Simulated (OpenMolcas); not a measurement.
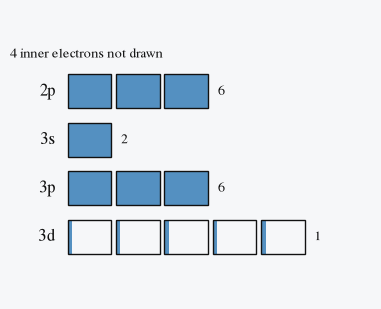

**Figure 1.** The outer shells of the leading configuration of the lowest level: a box for each of the 2l + 1 orbitals, shaded by the share of the shell that is filled, with the electron count at the right.

# Multiconfigurational calculation for V⁴⁺

System: V⁴⁺, among 6 point charges of −1.5 e at 1.8 Å, trigonal prism (D3h), axial distortion 0.99, whose field is part of the energies.
Method: state-averaged CASSCF, active space 1 electron in the shell 3d, basis ANO-RCC-VDZP, DKH2 scalar Hamiltonian, spin-orbit coupling by RASSI with atomic mean-field integrals (OpenMolcas).

### Results in brief

- outcome: converged
- energy of the lowest spin-free term: −955.28831 hartree
- energy of the lowest spin-orbit level: −955.28942 hartree
- largest spread among components of a term: 0.0 cm⁻¹
- hardware: 1 thread of Intel Xeon (Sapphire Rapids), 16 GiB of memory available, shared host
- wall time: 1.6 s
- peak memory: 0.35 GiB

### Remarks

Limits: point charges lack covalency, field too small at true ligand charges.

### The input
```
&GATEWAY
Coord
1

V 0.0 0.0 0.0
Basis=ANO-RCC-VDZP
Group=NoSym
NoMove
AngMom=0.0 0.0 0.0
AMFI
XField
6 Angstrom 0
1.350387 0.000000 1.190149 -1.500000
-0.675193 1.169469 1.190149 -1.500000
-0.675193 -1.169469 1.190149 -1.500000
1.350387 0.000000 -1.190149 -1.500000
-0.675193 1.169469 -1.190149 -1.500000
-0.675193 -1.169469 -1.190149 -1.500000
&SEWARD
&RASSCF
FileOrb=start.orb
Symmetry=1
Spin=2
nActEl=1 0 0
Inactive=9
Ras2=5
CIRoot=5 5 1
SDav=5
CIMx=300
Iter=120 100
PrWF=0.3
OrbListing=Nothing
MaxOrb=0
>>> COPY $Project.JobIph JOB001
&RASSI
NrOfJobIphs=1 5
1 2 3 4 5
IphNames
JOB001
EJob
SpinOrbit
DIPRint=1.0
SOCoupling=1000.0
Subsets=2
Property=9
'ANGMOM' 1 'ANGMOM' 2 'ANGMOM' 3 'MLTPL  1' 1 'MLTPL  1' 2 'MLTPL  1' 3
'AMFI' 1 'AMFI' 2 'AMFI' 3
SOProperty=3
'ANGMOM' 1 'ANGMOM' 2 'ANGMOM' 3
```

The file start.orb holds starting orbitals from an earlier step. A driver script formed the levels outside the program, from RASSI's spin-orbit matrix and the active-space energies, averaged over the components of each term or state.

Run as:
```bash
OMP_NUM_THREADS=1 MOLCAS_MEM=1689 MOLCAS_PROJECT=a pymolcas a.inp > a.log  # once for each step of the input, in one work folder
```

### Log (extracts)
```
--- SEWARD ---
Basis set label: V.ANO-RCC...5S4P2D1F.

      Electronic valence basis set:
      ------------------
      Associated Effective Charge  23.000000 au
      Associated Actual Charge     23.000000 au
      Nuclear Model: Point charge

      Shell  nPrim  nBasis  Cartesian Spherical Contaminant
         s      21       5        X
         p      15       4        X
         d      10       2                 X
         f       6       1                 X
                  Relativistic Douglas-Kroll-Hess integrals:
                    - DKH order of Hamiltonian: 2
                    - DKH order of Properties : 0
                  Atomic mean-field integrals
--- RASSCF ---
Wave function specifications:
      -----------------------------

      Number of closed shell electrons          18
      Number of electrons in active shells       1
      Max number of holes in RAS1 space          0
      Max nr of electrons in RAS3 space          0
      Number of inactive orbitals                9
      Number of active orbitals                  5
      Number of secondary orbitals              20
      Spin quantum number                      0.5
      State symmetry                             1
Orbital specifications:
      -----------------------

      Symmetry species                           1
                                                 a
      Frozen orbitals                            0
      Inactive orbitals                          9
      Active orbitals                            5
      RAS1 orbitals                              0
      RAS2 orbitals                              5
      RAS3 orbitals                              0
      Secondary orbitals                        20
      Deleted orbitals                           0
      Number of basis functions                 34
      Number of CSFs                             5
      Number of root(s) required                 5
      Iter CI   SX   CI       RASSCF       Energy    max ROT     max BLB   max BLB  Level Ln srch  Step   QN
          iter iter root      energy       change     param      element    value   shift minimum  type update
 Nr of preliminary CI iterations:   1
        1   1    8    0  -955.00546952    0.00E+00   2.76E-01*   9  22 1 -5.53E-01*  0.41   0.00    SX    NO
        2   1    8    0  -955.26937773   -2.64E-01*  4.19E-02    3  20 1 -4.73E-02*  0.53   0.00    SX    NO
        3   1    7    0  -955.27303980   -3.66E-03* -7.23E-03    7  20 1  1.13E-02*  0.54   0.00    SX    NO
        4   1    7    0  -955.27319652   -1.57E-04* -1.51E-03    7  20 1  2.64E-03*  0.55   0.00    SX    NO
        5   1    6    0  -955.27320521   -8.69E-06* -4.58E-04    7  14 1  8.14E-04*  0.55   1.36    QN   YES
        6   1    5    0  -955.27320603   -8.13E-07* -5.50E-05    7  14 1  2.18E-04*  0.55   1.08    QN   YES
        7   1    5    0  -955.27320606   -3.49E-08* -3.16E-05    7  14 1  6.98E-05   0.55   1.51    QN   YES
        8   1    3    0  -955.27320607   -5.93E-09  -1.90E-06    9  19 1 -5.87E-06   0.55   1.02    QN   YES
      Convergence after  8 iterations
        9   1    3    0  -955.27320607   -1.80E-11  -1.90E-06    9  19 1 -1.04E-06   0.55   1.02    QN   YES
      Natural orbitals and occupation numbers for root  1
      sym 1:   1.000000   0.000000   0.000000   0.000000   0.000000
      Natural orbitals and occupation numbers for root  2
      sym 1:   0.000000   0.000000   0.000000  -0.000000   1.000000
      Natural orbitals and occupation numbers for root  3
      sym 1:  -0.000000   0.000000   1.000000  -0.000000  -0.000000
::    RASSCF root number  1 Total energy:   -955.28831175
::    RASSCF root number  2 Total energy:   -955.28831175
::    RASSCF root number  3 Total energy:   -955.27028018
::    RASSCF root number  4 Total energy:   -955.25956335
::    RASSCF root number  5 Total energy:   -955.25956331
--- RASSI ---
SPIN-FREE ENERGIES:
  (Shifted by EMIN (a.u.) =       -955.2883117471)

 SF State       Relative EMIN(au)   Rel lowest level(eV)    D:o, cm**(-1)      L_eff

     1             0.0000000000        0.0000000000              0.0000         2.0
     2             0.0000000020        0.0000000539              0.0004         2.0
     3             0.0180315635        0.4906638400           3957.4708         2.0
     4             0.0287483984        0.7822837736           6309.5441         2.0
     5             0.0287484355        0.7822847823           6309.5523         2.0
     Dipole printing threshold changed to   1.00000000E+00

++ Dipole transition strengths (spin-free states):
   -----------------------------------------------
     for osc. strength at least  1.00000000E+00

  ( Max oscillator strength is only    4.2222625196064373E-007 )
--
Eigenvalues of complex Hamiltonian:
   -----------------------------------
  (Shifted by EMIN (a.u.) =       -955.2883117471)

 SO State       Relative EMIN(au)   Rel lowest level(eV)    D:o, cm**(-1)     J-value

     1            -0.0011050435        0.0000000000              0.0000         1.1
     2            -0.0011050435        0.0000000000              0.0000         1.1
     3             0.0010661967        0.0590824549            476.5321         1.2
     4             0.0010661967        0.0590824549            476.5321         1.2
     5             0.0178591614        0.5160423030           4162.1619         2.0
     6             0.0178591614        0.5160423030           4162.1619         2.0
     7             0.0283694878        0.8020428562           6468.9119         2.0
     8             0.0283694878        0.8020428562           6468.9119         2.0
     9             0.0293385970        0.8284136602           6681.6068         1.9
    10             0.0293385970        0.8284136602           6681.6068         1.9
Weights of the five most important spin-orbit-free states for each spin-orbit state.

 SO State  Total energy (au)           Spin-free states, spin, and weights
 -------------------------------------------------------------------------------------------------------
    1        -0.001105       1 0.5  0.4994    2 0.5  0.4994    4 0.5  0.0006    5 0.5  0.0006    3 0.5  0.0000
    2        -0.001105       1 0.5  0.4994    2 0.5  0.4994    4 0.5  0.0006    5 0.5  0.0006    3 0.5  0.0000
    3         0.001066       2 0.5  0.5000    1 0.5  0.5000    4 0.5  0.0000    3 0.5  0.0000    5 0.5  0.0000
    4         0.001066       2 0.5  0.5000    1 0.5  0.5000    4 0.5  0.0000    3 0.5  0.0000    5 0.5  0.0000
    5         0.017859       3 0.5  0.9836    4 0.5  0.0082    5 0.5  0.0082    1 0.5  0.0000    2 0.5  0.0000
    6         0.017859       3 0.5  0.9836    4 0.5  0.0082    5 0.5  0.0082    1 0.5  0.0000    2 0.5  0.0000
    7         0.028369       4 0.5  0.4918    5 0.5  0.4918    3 0.5  0.0164    2 0.5  0.0000    1 0.5  0.0000
    8         0.028369       4 0.5  0.4918    5 0.5  0.4918    3 0.5  0.0164    2 0.5  0.0000    1 0.5  0.0000
    9         0.029339       5 0.5  0.4994    4 0.5  0.4993    2 0.5  0.0006    1 0.5  0.0006    3 0.5  0.0000
   10         0.029339       5 0.5  0.4994    4 0.5  0.4993    2 0.5  0.0006    1 0.5  0.0006    3 0.5  0.0000
 -------------------------------------------------------------------------------------------------------
```

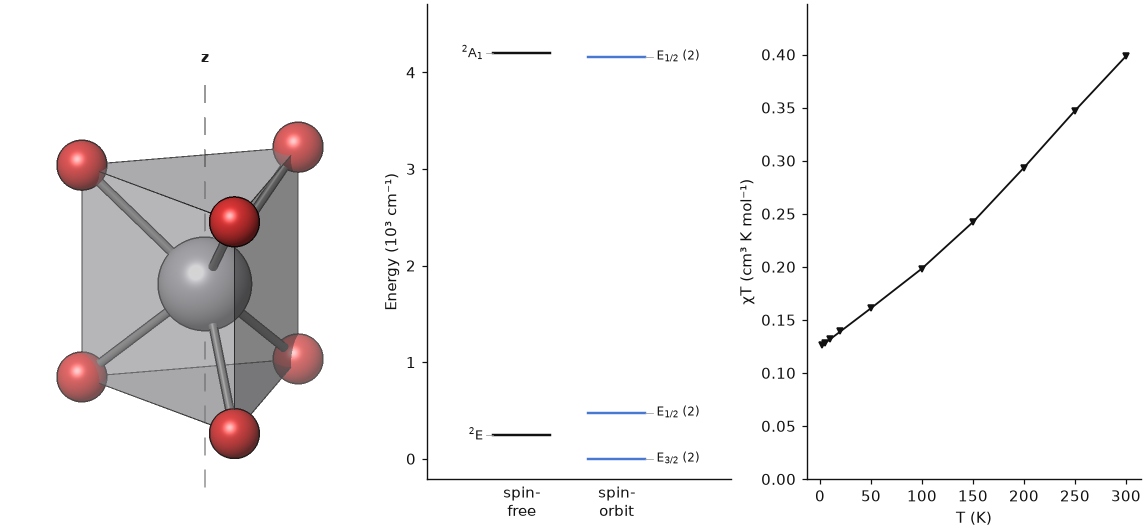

**Figure 2.** V⁴⁺ (3d) among 6 point charges of −1.5 e at 1.8 Å, arranged as: trigonal prism (D3h), axial distortion 0.99, with its levels and susceptibility. Labels give the representation in O, Td, D4 or D3 as the site allows (double group for half-integer spin) where it could be assigned and, in brackets, the degeneracy; spin-free states, where drawn, share the zero of the spin-orbit levels. Powder susceptibility by Van Vleck's formula. The ground level is E₃/₂, a Kramers doublet, 100 % from states of spin multiplicity 2. Its principal g values are 0.00, 0.00 and 2.00, easy-axis. The next level lies at 477 cm⁻¹ (E₁/₂). The lowest spin-free state is ²E, from the free-ion D term; of the same spin there follows at 3,960 cm⁻¹ (²A₁) above it. χT is 0.126 cm³ K mol⁻¹ at 2 K and 0.398 at 300 K, an effective moment of 1.79 μB.
